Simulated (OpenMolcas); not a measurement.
Multiconfigurational calculation for Co⁴⁺

- system: Co⁴⁺, among 2 point charges of −1.5 e at 1.77 Å, linear (D∞h), whose field is part of the energies.
- method: state-averaged SS-CASPT2, IPEA shift 0.25, imaginary shift 0.1 hartree, closed shells 3s 3p correlated, active space 5 electrons in the shell 3d, basis ANO-RCC-VDZP, DKH2 scalar Hamiltonian, spin-orbit coupling by RASSI with atomic mean-field integrals (OpenMolcas)

### Log (extracts)
```
--- CASPT2 ---
Orbital specifications:
      -----------------------

      Symmetry species                           1   2
                                                ag  au
      Frozen orbitals                            2   3
      Inactive orbitals                          1   3
      Active orbitals                            5   0
      Secondary orbitals                         7  13
      Deleted orbitals                           0   0
      Number of basis functions                 15  19
Type of calculation                        SS-CASPT2
      Fock operator                              state-specific
      IPEA shift                                 0.25
      Real shift                                 0.00
      Imaginary shift                            0.10
      The input orbitals will be transformed to quasi-canonical
Reference energy:       -1391.6249862532
      E2 (Non-variational):      -0.2481256023
      Shift correction:          -0.0000456644
      E2 (Variational):          -0.2481712667
      Total energy:           -1391.8731575199
      Residual norm:              0.0000002308
      Reference weight:           0.96905
      Contributions to the CASPT2 correlation energy
      Active & Virtual Only:         -0.0451538995
      One Inactive Excited:          -0.1310260412
      Two Inactive Excited:          -0.0719456616
::    CASPT2 Root  1     Total energy:  -1391.87315752
--- CASPT2 ---
Orbital specifications:
      -----------------------

      Symmetry species                           1   2
                                                ag  au
      Frozen orbitals                            2   3
      Inactive orbitals                          1   3
      Active orbitals                            5   0
      Secondary orbitals                         7  13
      Deleted orbitals                           0   0
      Number of basis functions                 15  19
Type of calculation                        SS-CASPT2
      Fock operator                              state-specific
      IPEA shift                                 0.25
      Real shift                                 0.00
      Imaginary shift                            0.10
      The input orbitals will be transformed to quasi-canonical
Reference energy:       -1391.4398322375
      E2 (Non-variational):      -0.2589334265
      Shift correction:          -0.0000518220
      E2 (Variational):          -0.2589852484
      Total energy:           -1391.6988174859
      Residual norm:              0.0000003470
      Reference weight:           0.96699
      Contributions to the CASPT2 correlation energy
      Active & Virtual Only:         -0.0483640247
      One Inactive Excited:          -0.1390054623
      Two Inactive Excited:          -0.0715639395
Reference energy:       -1391.4398322375
      E2 (Non-variational):      -0.2589133022
      Shift correction:          -0.0000518535
      E2 (Variational):          -0.2589651558
      Total energy:           -1391.6987973932
      Residual norm:              0.0000003456
      Reference weight:           0.96699
      Contributions to the CASPT2 correlation energy
      Active & Virtual Only:         -0.0483697802
      One Inactive Excited:          -0.1389795799
      Two Inactive Excited:          -0.0715639421
::    CASPT2 Root  1     Total energy:  -1391.69881749
::    CASPT2 Root  2     Total energy:  -1391.69879739
::    CASPT2 Root  3     Total energy:  -1391.69834181
::    CASPT2 Root  4     Total energy:  -1391.69834182
::    CASPT2 Root  5     Total energy:  -1391.69276674
::    CASPT2 Root  6     Total energy:  -1391.69276674
::    CASPT2 Root  7     Total energy:  -1391.69336321
::    CASPT2 Root  8     Total energy:  -1391.69336348
::    CASPT2 Root  9     Total energy:  -1391.68910141
::    CASPT2 Root 10     Total energy:  -1391.68730704
::    CASPT2 Root 11     Total energy:  -1391.68730704
::    CASPT2 Root 12     Total energy:  -1391.67623597
::    CASPT2 Root 13     Total energy:  -1391.66283442
::    CASPT2 Root 14     Total energy:  -1391.66283272
::    CASPT2 Root 15     Total energy:  -1391.65682694
::    CASPT2 Root 16     Total energy:  -1391.64095795
::    CASPT2 Root 17     Total energy:  -1391.64095795
::    CASPT2 Root 18     Total energy:  -1391.57575272
::    CASPT2 Root 19     Total energy:  -1391.56909540
::    CASPT2 Root 20     Total energy:  -1391.56909540
::    CASPT2 Root 21     Total energy:  -1391.56851860
::    CASPT2 Root 22     Total energy:  -1391.56851860
::    CASPT2 Root 23     Total energy:  -1391.55138026
::    CASPT2 Root 24     Total energy:  -1391.55137956
--- CASPT2 ---
Orbital specifications:
      -----------------------

      Symmetry species                           1   2
                                                ag  au
      Frozen orbitals                            2   3
      Inactive orbitals                          1   3
      Active orbitals                            5   0
      Secondary orbitals                         7  13
      Deleted orbitals                           0   0
      Number of basis functions                 15  19
Type of calculation                        SS-CASPT2
      Fock operator                              state-specific
      IPEA shift                                 0.25
      Real shift                                 0.00
      Imaginary shift                            0.10
      The input orbitals will be transformed to quasi-canonical
Reference energy:       -1391.3554106530
      E2 (Non-variational):      -0.2561743457
      Shift correction:          -0.0000494393
      E2 (Variational):          -0.2562237850
      Total energy:           -1391.6116344380
      Residual norm:              0.0000002125
      Reference weight:           0.96773
      Contributions to the CASPT2 correlation energy
      Active & Virtual Only:         -0.0450233726
      One Inactive Excited:          -0.1472492155
      Two Inactive Excited:          -0.0639017577
Reference energy:       -1391.3554106530
      E2 (Non-variational):      -0.2561743853
      Shift correction:          -0.0000494396
      E2 (Variational):          -0.2562238248
      Total energy:           -1391.6116344779
      Residual norm:              0.0000002125
      Reference weight:           0.96773
      Contributions to the CASPT2 correlation energy
      Active & Virtual Only:         -0.0450234122
      One Inactive Excited:          -0.1472492154
      Two Inactive Excited:          -0.0639017577
::    CASPT2 Root  1     Total energy:  -1391.61163444
::    CASPT2 Root  2     Total energy:  -1391.61163448
::    CASPT2 Root  3     Total energy:  -1391.61150080
::    CASPT2 Root  4     Total energy:  -1391.61170343
::    CASPT2 Root  5     Total energy:  -1391.61170343
::    CASPT2 Root  6     Total energy:  -1391.61191622
::    CASPT2 Root  7     Total energy:  -1391.61191654
::    CASPT2 Root  8     Total energy:  -1391.61095586
::    CASPT2 Root  9     Total energy:  -1391.61098709
::    CASPT2 Root 10     Total energy:  -1391.61036984
::    CASPT2 Root 11     Total energy:  -1391.61037024
::    CASPT2 Root 12     Total energy:  -1391.60942990
::    CASPT2 Root 13     Total energy:  -1391.60942990
::    CASPT2 Root 14     Total energy:  -1391.59983175
::    CASPT2 Root 15     Total energy:  -1391.59983176
::    CASPT2 Root 16     Total energy:  -1391.59941680
::    CASPT2 Root 17     Total energy:  -1391.59943927
::    CASPT2 Root 18     Total energy:  -1391.58961974
::    CASPT2 Root 19     Total energy:  -1391.58962941
::    CASPT2 Root 20     Total energy:  -1391.59491258
::    CASPT2 Root 21     Total energy:  -1391.59267364
::    CASPT2 Root 22     Total energy:  -1391.58345671
::    CASPT2 Root 23     Total energy:  -1391.58345671
::    CASPT2 Root 24     Total energy:  -1391.57703075
::    CASPT2 Root 25     Total energy:  -1391.57703160
::    CASPT2 Root 26     Total energy:  -1391.57611895
::    CASPT2 Root 27     Total energy:  -1391.57611765
::    CASPT2 Root 28     Total energy:  -1391.57662466
::    CASPT2 Root 29     Total energy:  -1391.57662519
::    CASPT2 Root 30     Total energy:  -1391.57726689
```

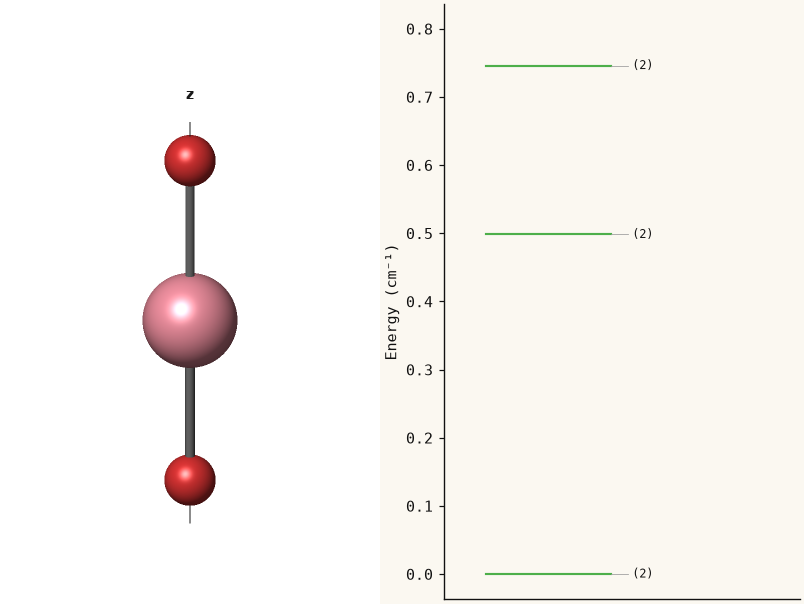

*Co⁴⁺ (3d⁵) among 2 point charges of −1.5 e at 1.77 Å, arranged as: linear (D∞h), with its levels. Labels give the representation in O, Td, D4 or D3 as the site allows (double group for half-integer spin) where it could be assigned and, in brackets, the degeneracy; spin-free states, where drawn, share the zero of the spin-orbit levels.*

The ground level is a Kramers doublet, 100 % from states of spin multiplicity 6. Its principal g values are 0.00, 0.00 and 10.01, easy-axis. The next level lies at 0.50 cm⁻¹.

### Input
```
&GATEWAY
Coord
1

Co 0.0 0.0 0.0
Basis=ANO-RCC-VDZP
Group=XYZ
NoMove
AngMom=0.0 0.0 0.0
AMFI
XField
1 Angstrom 0
0.000000 0.000000 1.770000 -1.500000
&SEWARD
&RASSCF
FileOrb=start.orb
Symmetry=1
Spin=6
nActEl=5 0 0
Inactive=3 6
Ras2=5 0
CIRoot=1 1 1
SDav=1
CIMx=300
Iter=120 100
PrWF=0.3
OrbListing=Nothing
MaxOrb=0
>>> COPY $Project.JobIph JOB001
&RASSCF
FileOrb=start.orb
Symmetry=1
Spin=4
nActEl=5 0 0
Inactive=3 6
Ras2=5 0
CIRoot=24 24 1
SDav=24
CIMx=300
Iter=120 100
PrWF=0.3
OrbListing=Nothing
MaxOrb=0
>>> COPY $Project.JobIph JOB002
&RASSCF
FileOrb=start.orb
Symmetry=1
Spin=2
nActEl=5 0 0
Inactive=3 6
Ras2=5 0
CIRoot=75 75 1
SDav=75
CIMx=300
Iter=120 100
PrWF=0.3
OrbListing=Nothing
MaxOrb=0
>>> COPY $Project.JobIph JOB003
&RASSI
NrOfJobIphs=3 1 24 75
1
1 2 3 4 5 6 7 8 9 10 11 12 13 14 15 16 17 18 19 20 21 22 23 24
1 2 3 4 5 6 7 8 9 10 11 12 13 14 15 16 17 18 19 20 21 22 23 24 25 26 27
28 29 30 31 32 33 34 35 36 37 38 39 40 41 42 43 44 45 46 47 48 49 50 51
52 53 54 55 56 57 58 59 60 61 62 63 64 65 66 67 68 69 70 71 72 73 74 75
IphNames
JOB001
JOB002
JOB003
EJob
SpinOrbit
DIPRint=1.0
SOCoupling=1000.0
Subsets=2
Property=9
'ANGMOM' 1 'ANGMOM' 2 'ANGMOM' 3 'MLTPL  1' 1 'MLTPL  1' 2 'MLTPL  1' 3
'AMFI' 1 'AMFI' 2 'AMFI' 3
SOProperty=3
'ANGMOM' 1 'ANGMOM' 2 'ANGMOM' 3
>>> COPY JOB001 $Project.JobIph
&CASPT2
Multistate=1 1
Frozen=2 3
IPEA=0.25
Imaginary=0.1
MaxIter=60
WThr=0.0 0.3 0.05
PrWF=0.5
NoMix
>>> COPY JOB002 $Project.JobIph
&CASPT2
Multistate=24 1 2 3 4 5 6 7 8 9 10 11 12 13 14 15 16 17 18 19 20 21 22
23 24
NoMult
Frozen=2 3
IPEA=0.25
Imaginary=0.1
MaxIter=60
WThr=0.0 0.3 0.05
PrWF=0.5
NoMix
>>> COPY JOB003 $Project.JobIph
&CASPT2
Multistate=75 1 2 3 4 5 6 7 8 9 10 11 12 13 14 15 16 17 18 19 20 21 22
23 24 25 26 27 28 29 30 31 32 33 34 35 36 37 38 39 40 41 42 43 44 45 46
47 48 49 50 51 52 53 54 55 56 57 58 59 60 61 62 63 64 65 66 67 68 69 70
71 72 73 74 75
NoMult
Frozen=2 3
IPEA=0.25
Imaginary=0.1
MaxIter=60
WThr=0.0 0.3 0.05
PrWF=0.5
NoMix
```

The file start.orb holds starting orbitals from an earlier step. A driver script formed the levels outside the program, from RASSI's spin-orbit matrix and the CASPT2 energies (for multi-state variants, the effective Hamiltonian), averaged over the components of each term or state. The log and the time are those of the CASPT2 step.

Run as:
```bash
OMP_NUM_THREADS=1 MOLCAS_MEM=1689 MOLCAS_PROJECT=a pymolcas a.inp > a.log  # once for each step of the input, in one work folder
```

### Key numbers

```
                                 quantity                                                                 value
                                  outcome                                                             converged
      energy of the lowest spin-free term                                                   −1391.87316 hartree
    energy of the lowest spin-orbit level                                                   −1391.87342 hartree
                CASPT2 correlation energy                                                       −0.2482 hartree
largest spread among components of a term                                                             11.8 cm⁻¹
                  lowest reference weight                                                                 0.960
                                 hardware  1 thread of Arm Neoverse V2, 24 GiB of memory available, shared host
                                wall time                                                                 4.9 s
```

### Remarks

To bear in mind: point charges lack covalency, field too small at true ligand charges; small active space favours high spin, ground spin may be wrong.
